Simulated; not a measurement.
# Magnetic starts on Cr (Chromium)

Aim: find out whether Cr (Chromium) keeps magnetic moments.

Program: an electronic-structure code. Level of theory: PBE with U = 3.15 eV on Cr d, ortho-atomic projectors; plane waves, U on orthogonalised atomic orbitals unless named otherwise, collinear spin, no spin–orbit coupling. Results are calculated unless marked as measured.

### 1. Set-up

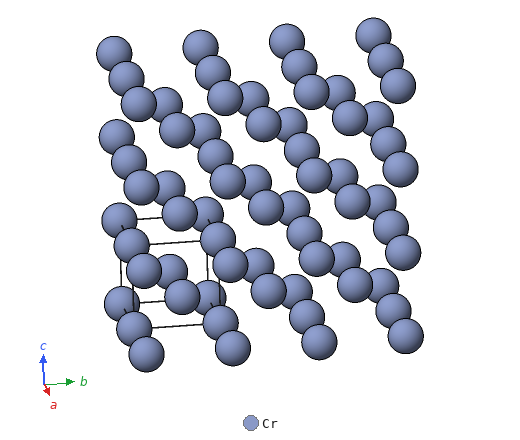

Start, viewed slightly off an axis; chromium light blue. 2×3×3 cells are drawn. This picture shows the conventional cell, with its axes. Some periodic images of atoms are drawn too.

### 2. A first run with parallel moments

One run in the crystal's own cell, under PBE with U = 3.15 eV on Cr d, ortho-atomic projectors, shows which elements keep a moment. Transition or f elements with 0.3 μB or more enter the spin model; moments induced on other atoms do not.

The input, input.yaml:

```yaml
crystal:
  lattice:
    - [-1.44195, 1.44195, 1.44195]
    - [1.44195, -1.44195, 1.44195]
    - [1.44195, 1.44195, -1.44195]
  atoms:
    - { symbol: Cr, position: [0.0, 0.0, 0.0], spin: 2.5 }
magnetization:
  spin_polarized: true
kpoints:
  mp_grid: { grid: [19, 19, 19] }
hamiltonian:
  xc: pbe
  hubbard:
    sites: [{ species: Cr, l: d, u_eff: 3.15 }]
    projectors: ortho-atomic
scf:
  occupations: { method: fermi_dirac, width: 0.1 }
output:
  eigenvalues: true
```

On the command line:

```console
dft run input.yaml --threads 4 --pin off --max-ram 8192MiB --backend cpu --events-out ev --progress --plain --runs-dir out
```

Numbers of over 12 decimals in the logs are rounded to 6 here.

What it wrote:

```text
Engine: dft, aarch64-unknown-linux-gnu
Pseudopotentials: kind: paw
Pseudopotential: Cr, paw, valence charge 14, recommended cutoff 420 eV (normal), Cr.paw
Functional definition: PBE
  parameter kappa = 0.804
  parameter beta = 0.066725
  exchange = pbe_x(kappa = kappa, mu = beta*pi^2/3)
  correlation = pbe_c(beta = beta)
Crystal: 1 atoms, lattice volume = 11.993 Å³
Basis set: ecut = 420 eV, 225 PW (Γ)
Bands: 13, of which v1, the nominal top of the filled ones, is band 7 counted from 1 (6 counted from 0)
Symmetry: 48 space group operations
Space group: Im-3m (ITA 229), of the structure as read, at distance tolerance 2.3e-5 Å
Magnetic group: BNS 229.140 (UNI 1642), of the structure as read, at distance tolerance 2.3e-5 Å
k-points: 220 of 6859
Non-local potential: Cr, projectors of the file, l = 0: 3, l = 1: 2, l = 2: 3, l = 3: 1
PAW form: soft (Blöchl's): semilocal exchange-correlation on the pseudo side does not see the compensation charge
PAW one-centre angular grid: Cr, 590 points (default); XC on 64 Gauss nodes
Initial density: superposition of atomic densities (chi_scale 0.1, normalization cell)
Starting moments: Σ|m| = 2.5 μB on 1 of 1 site
Initial wavefunctions: pseudopotential atomic-orbital guess
Functional: x = pbe(κ = 0.804, μ = 0.219515), c = pbe(β = 0.066725)
SCF iter   1: F=—  HF=-3374.345256 eV  |F-HF|=—  |Δ(HF+E_count)|=         —  Δρ=2.04e-1 (↑2.04e-1 ↓5.37e-2)  dr2=4.59e0  dr2_m=1.20e0  M=1.605 μB ∫|m|=1.605 μB  β_m=0.30  ethr=3.10e-3  ⟨swp⟩=4.0  Hψ=27156  notcnv=0
preconditioner: auto → none  [metal: Δε(μ)=0.006 eV  Ē_g=11.925 eV  σ=0.100 eV  W_gap=0.01  n_scr=0 (ndim 8)  ℏωp=26.3 eV  f_vac=0.000  D(μ)=1.74/eV (n_scr^D=18)]
SCF iter   2: F=—  HF=-3373.383491 eV  |F-HF|=—  |Δ(HF+E_count)|=   9.62e-1  Δρ=3.60e-2 (↑2.81e-2 ↓3.60e-2)  dr2=6.13e-2  dr2_m=8.47e-2  M=2.115 μB ∫|m|=2.115 μB  β_m=0.30  ethr=3.10e-3  ⟨swp⟩=2.0  Hψ=14589  notcnv=0  defer=271
SCF iter   3: F=—  HF=-3373.403881 eV  |F-HF|=—  |Δ(HF+E_count)|=   2.04e-2  Δρ=2.79e-2 (↑2.46e-2 ↓2.79e-2)  dr2=2.79e-2  dr2_m=6.30e-2  M=2.064 μB ∫|m|=2.064 μB  β_m=0.30  ethr=4.38e-4  ⟨swp⟩=2.0  Hψ=8508  notcnv=0  defer=271
SCF iter   4: F=—  HF=-3373.417265 eV  |F-HF|=—  |Δ(HF+E_count)|=   1.34e-2  Δρ=2.06e-2 (↑1.85e-2 ↓2.06e-2)  dr2=8.49e-4  dr2_m=4.18e-2  M=2.032 μB ∫|m|=2.032 μB  β_m=0.30  ethr=1.99e-4  ⟨swp⟩=2.4  Hψ=9665  notcnv=0  defer=271
SCF iter   5: F=—  HF=-3373.434423 eV  |F-HF|=—  |Δ(HF+E_count)|=   1.72e-2  Δρ=2.13e-2 (↑2.13e-2 ↓1.86e-2)  dr2=8.06e-4  dr2_m=4.34e-2  M=1.961 μB ∫|m|=1.961 μB  β_m=0.30  ethr=6.06e-6  ⟨swp⟩=2.5  Hψ=8277  notcnv=0  defer=271
[...]
SCF 1 converged in 29 iterations: F = -3373.953861 eV  dr2 = 2.01e-11
[...]
Symmetry: 8 space group operations
k-points: 910 of 6859
[...]
Starting moments: Σ|m| = 2.5 μB on 1 of 1 site; this step starts from the density that it was given
[...]
an SCF along what the orbitals of the run's state read of its open shells (or to have them read: on a GPU, or by another smearing), with 40 of the crystal's symmetry operations given up (910 k-points in place of 220), reached no lower state that the run goes on to. This is no proof of a minimum
[...]
an SCF towards Hund's moment on open shells that bore less, with the run's symmetry operations kept, reached no lower state that the run goes on to. This is no proof of a minimum
[...]
an SCF towards Hund's moment on open shells that bore less, with the run's symmetry operations kept, reached no lower state that the run goes on to. This is no proof of a minimum
WARN: the starting moments were not kept: the SCF closed with an absolute magnetisation of 2.0e-6 μB, where they sum to 2.5 μB in size (1 site). That is at most 0.1 of that sum. Measured as dr2_m measures the in/out step, that magnetisation stands 4.5e-12 eV from none, at or under the dr2_threshold of 1.0e-7 eV: it is no larger than a step whose dr2_m would equal this threshold. The system may hold no moment; this SC [...]
SCF converged after 29 iterations
Magnetization: 0.0000 μB (7.0000 up, 7.0000 down)
Absolute magnetization: 0.0000 μB (∫|ρ↑−ρ↓|, with the PAW one-centre terms)
Spin contamination: 0.0000 ħ² per cell (⟨S²⟩ above its minimum at these occupations)
Per-site moments (μB) at R_I (Å): [(1.8138890672843707e-6, 1.030231)]
Free energy (F): -3373.953861 eV
Harris-Foulkes:  -3373.953861 eV  (|F-HF|=9.09e-12)
Internal energy: -3373.932974 eV  (E = F + TS)
E sigma→0 (E₀):  -3373.943417 eV
Entropy (-TS):   -0.020887 eV (-20.887 meV/atom)
Fermi energy:    18.457647 eV
--- Per-component energies (eV) ---
  E_band       = -155.804763
  E_kinetic    = 342.470765
  E_local      = -1207.690434  (includes V_loc(G=0)·N_el)
  E_nonlocal   = 78.249561
  E_hartree    = 524.547060
  E_xc         = -139.929026
  E_vxc        = -178.511235  (∫ρ·V_xc dr)
  E_hubbard    = 3.676800  (on-site DFT+U / exact-exchange correction)
  E_vhub       = -0.810988  (the Hubbard potential's part of the band-sum identity)
  E_paw        = -1194.489063  (= ΣΔE_a)
  E_vpaw       = -238.607121  (= ΣTr[D̂ρ^β])
  E_aug_tail   = 0.000394  (compensation charges beyond the density's cutoff)
  E_ewald      = -1780.769030
  E_smearing   = -0.020887  (= −TS)
  E_closure    = 0.000000  (closes the sum)
  Σ components = -3373.953861   (vs F -3373.953861, Δ=0.00e0)
--- Band table (eV; the first three rows and the last of 440) ---
  k-point 0 ↑: bands = [... 3 lower, -24.0626, 10.8486, 17.3968, 17.3968, 17.3968, 20.1944, 20.1944, 40.5898, ... 2 higher]
  k-point 1 ↑: bands = [... 3 lower, -24.0627, 10.9665, 17.3517, 17.3903, 17.4760, 20.1428, 20.1976, 40.2576, ... 2 higher]
  k-point 2 ↑: bands = [... 3 lower, -24.0630, 11.3113, 17.2231, 17.3658, 17.7090, 20.0121, 20.2084, 39.3444, ... 2 higher]
  k-point 219 ↓: bands = [... 3 lower, -24.6254, 14.9962, 14.9979, 20.5308, 20.5308, 20.5842, 28.5425, 28.9875, ... 2 higher]
Occupation matrices written to <dir>
```

The job ended after 27 s (4 threads of Arm Neoverse V1, shared host; peak memory 1.2 GiB; 99 s of CPU time).

Reading the cycles: dr2 is the Hartree energy of the density residual (eV), the measure of convergence; HF is the Harris–Foulkes estimate of the energy, which meets the free energy F at convergence.

No atom keeps a moment above 0.05 μB.

The run ends non-magnetic; no element reaches 0.3 μB.

### 3. Parallel start

The parallel start is run again with a narrower occupation width, which is kinder to small moments.

input.yaml, as its differences from that of step 2:

```diff
@@ -17,3 +17,3 @@
 scf:
-  occupations: { method: fermi_dirac, width: 0.1 }
+  occupations: { method: fermi_dirac, width: 0.08 }
 output:
```

What it wrote:

```text
[...]
Crystal: 1 atoms, lattice volume = 11.993 Å³
Basis set: ecut = 420 eV, 225 PW (Γ)
Bands: 13, of which v1, the nominal top of the filled ones, is band 7 counted from 1 (6 counted from 0)
[... 1 set-up line left out ...]
[...]
k-points: 220 of 6859
[...]
Starting moments: Σ|m| = 2.5 μB on 1 of 1 site
[...]
SCF iter   1: F=—  HF=-3374.334872 eV  |F-HF|=—  |Δ(HF+E_count)|=         —  Δρ=2.05e-1 (↑2.05e-1 ↓5.40e-2)  dr2=4.63e0  dr2_m=1.22e0  M=1.594 μB ∫|m|=1.594 μB  β_m=0.30  ethr=3.10e-3  ⟨swp⟩=4.0  Hψ=26970  notcnv=0
[...]
SCF iter  29: F=-3373.950160 eV  HF=-3373.950160 eV  |F-HF|=1.46e-10  |Δ(HF+E_count)|=  8.09e-11  Δρ=1.04e-6 (↑1.04e-6 ↓3.90e-7)  dr2=1.87e-10  dr2_m=1.23e-11  M=-0.000 μB ∫|m|=0.000 μB  ethr=2.20e-11  ⟨swp⟩=1.0  Hψ=14424  notcnv=0
SCF 1 converged in 29 iterations: F = -3373.950160 eV  dr2 = 1.87e-10
[...]
[... 1 set-up line left out ...]
k-points: 910 of 6859
[...]
the search or the solves at the SCF's close seem to have found levels that the self-consistency loop had missed (the run counts 1). By its estimate they hold under 1e-12 electrons; where the run keeps them, the occupations were computed again with them
[...]
SCF converged after 29 iterations
Magnetization: -0.0000 μB (7.0000 up, 7.0000 down)
Absolute magnetization: 0.0000 μB (∫|ρ↑−ρ↓|, with the PAW one-centre terms)
[...]
Per-site moments (μB) at R_I (Å): [(-3.5116150341342264e-6, 1.030231)]
Free energy (F): -3373.950160 eV
[...]
Internal energy: -3373.937195 eV  (E = F + TS)
E sigma→0 (E₀):  -3373.943678 eV
Entropy (-TS):   -0.012965 eV (-12.965 meV/atom)
Fermi energy:    18.457511 eV
[...]
--- Band table (eV; the first three rows and the last of 440) ---
  k-point 0 ↑: bands = [... 3 lower, -24.0644, 10.8485, 17.3949, 17.3949, 17.3949, 20.1942, 20.1942, 40.5900, ... 2 higher]
  k-point 1 ↑: bands = [... 3 lower, -24.0646, 10.9665, 17.3498, 17.3884, 17.4741, 20.1426, 20.1974, 40.2576, ... 2 higher]
  k-point 2 ↑: bands = [... 3 lower, -24.0649, 11.3113, 17.2212, 17.3639, 17.7070, 20.0119, 20.2082, 39.3443, ... 2 higher]
  k-point 219 ↓: bands = [... 3 lower, -24.6273, 14.9967, 14.9984, 20.5286, 20.5286, 20.5819, 28.5423, 28.9873, ... 2 higher]
Occupation matrices written to <dir>
```

Elapsed: 29 s, on 4 threads; peak memory 1.2 GiB; 1.7 min of CPU time.

No atom keeps a moment above 0.05 μB.

The run ends non-magnetic.

### 4. Compensated q=(1/2,1/2,1/2) +− start

Some crystals lose a parallel moment but keep an opposed one, so this pattern is tried.

input.yaml, the sections that differ from step 3:

```yaml
crystal:
  lattice:
    - [-2.8839, 2.8839, 2.8839]
    - [0.0, 0.0, 2.8839]
    - [0.0, 2.8839, 0.0]
  atoms:
    - { symbol: Cr, position: [0.0, 0.0, 0.0], spin: 2.5 }
    - { symbol: Cr, position: [0.5, 0.0, 0.0], spin: -2.5 }
output:
  eigenvalues: true
  write_density: true
  write_potential: true
  elf: true
  volumetric_format: npy
# magnetization, kpoints, hamiltonian, scf: as in step 3
```

What it wrote:

```text
[...]
Crystal: 2 atoms, lattice volume = 23.985 Å³
Basis set: ecut = 420 eV, 461 PW (Γ)
Bands: 21, of which v1, the nominal top of the filled ones, is band 14 counted from 1 (13 counted from 0)
[... 1 set-up line left out ...]
[...]
k-points: 220 of 6859
[...]
Starting moments: Σ|m| = 5 μB on 2 of 2 sites
[...]
k-point 1 ↑: bands = [... 10 lower, 14.4078, 16.9577, 16.9594, 17.0099, 21.7137, 21.7613, 23.3317, 23.3449, ... 3 higher]
  k-point 2 ↑: bands = [... 10 lower, 14.5863, 16.8508, 16.8638, 17.0443, 21.5992, 21.7652, 22.8853, 22.9085, ... 3 higher]
  k-point 219 ↓: bands = [... 10 lower, 15.7231, 16.4105, 16.4105, 17.3857, 20.1994, 20.2904, 21.5174, 21.5174, ... 3 higher]
Occupation matrices written to <dir>
[key lines of the parts left out:]
SCF converged after 13 iterations
Magnetization: 0.0000 μB (14.0000 up, 14.0000 down)
Free energy (F): -6750.288056 eV
Fermi energy:    19.308206 eV
```

Elapsed: 4.1 s, on 4 threads; peak memory 0.5 GiB.

Spin moment in the sphere by atom:

```csv
atom,spin moment in the sphere (μB)
Cr1,3.13
Cr2,-3.13
```

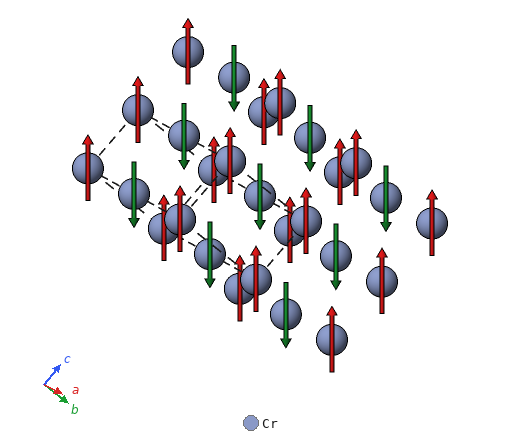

Spin moment in the sphere as arrows, the longest 3.13 μB. Up and down stand for the sign. Arrows give size and sign along the axis of quantisation, drawn up and down the page. The two directions have two colours. 1×2×2 cells are drawn. Some periodic images of atoms are drawn too.

The run ends antiferromagnetic.

### 5. Compensated q=(0,0,1/2) +− start

Some crystals lose a parallel moment but keep an opposed one, so this pattern is tried.

This run holds the same structure in another cell (a 4.995 → 2.498 Å, b 2.884 → 2.498 Å, c 2.884 → 4.995 Å, α 90.0 → 109.5°, β 54.7 → 109.5°, γ 54.7 → 109.5°).

input.yaml, the sections that differ from step 4:

```yaml
crystal:
  lattice:
    - [-1.44195, 1.44195, 1.44195]
    - [1.44195, -1.44195, 1.44195]
    - [2.8839, 2.8839, -2.8839]
  atoms:
    - { symbol: Cr, position: [0.0, 0.0, 0.0], spin: 2.5 }
    - { symbol: Cr, position: [0.0, 0.0, 0.5], spin: -2.5 }
kpoints:
  mp_grid: { grid: [20, 20, 10] }
output:
  eigenvalues: true
# magnetization, hamiltonian, scf: as in step 4
```

What it wrote:

```text
[...]
Crystal: 2 atoms, lattice volume = 23.985 Å³
Basis set: ecut = 420 eV, 459 PW (Γ)
Bands: 21, of which v1, the nominal top of the filled ones, is band 14 counted from 1 (13 counted from 0)
[... 1 set-up line left out ...]
[...]
k-points: 616 of 4000
[...]
Starting moments: Σ|m| = 5 μB on 2 of 2 sites
[...]
k-point 1 ↑: bands = [... 10 lower, 15.2648, 17.3240, 17.5251, 18.2758, 19.2715, 20.7870, 21.2173, 23.5557, ... 3 higher]
  k-point 2 ↑: bands = [... 10 lower, 15.2818, 17.4150, 17.5499, 18.2647, 18.3885, 20.8883, 21.1717, 23.5175, ... 3 higher]
  k-point 615 ↓: bands = [... 10 lower, 16.4811, 17.5899, 18.0991, 18.3133, 19.7351, 21.7973, 22.6564, 25.6995, ... 3 higher]
Occupation matrices written to <dir>
[key lines of the parts left out:]
SCF converged after 14 iterations
Magnetization: 0.0000 μB (14.0000 up, 14.0000 down)
Free energy (F): -6749.140684 eV
Fermi energy:    19.438419 eV
```

Run time: 9.2 s. Hardware: 4 threads; peak memory 0.79 GiB; 34 s of CPU time.

Spin moment in the sphere by atom:

```
atom  spin moment in the sphere (μB)
 Cr1                            3.35
 Cr2                           -3.35
```

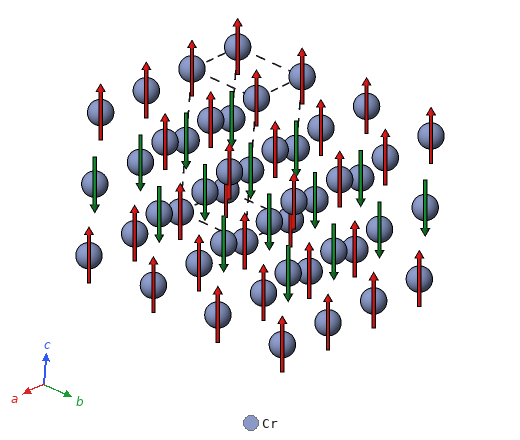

Spin moment in the sphere as arrows, the longest 3.35 μB. Up and down stand for the sign. Arrows give size and sign along the axis of quantisation, drawn up and down the page. The two directions have two colours. 3×3×1 cells are drawn. Some periodic images of atoms are drawn too.

The run ends antiferromagnetic.

### 6. Outcome

```json
{"start “parallel +”": "non-magnetic, largest moment 0 μB, 1198.4 meV an atom", "start “compensated q=(1/2,1/2,1/2) +−”": "antiferromagnetic, largest moment 3.13 μB, 0.0 meV an atom", "start “compensated q=(0,0,1/2) +−”": "antiferromagnetic, largest moment 3.35 μB, 578.8 meV an atom"}
```

**Reading.** Cr (Chromium) kept no moment of 0.3 μB in the first parallel run. Of the further starts the lowest ends antiferromagnetic, with moments up to 3.13 μB. Energies are taken at zero occupation width, and those of different cells carry their own mesh errors.

[Logs and program files are shortened in this print: banners, set-up blocks, solver, clock and traceback lines can be left out without a mark of their own.]

[Logs are printed without paths, hosts, clocks, repeated set-up lines and the standing remarks that a program may print on its own settings, such as how far it seeks lower states.]

[Hosts, paths, dates, database ids (printed as entryN), source tags and the programs' standing remarks are cut or masked in the printed files.]

[Where a cell is said to come from a database of computed structures, the database is the Materials Project.]
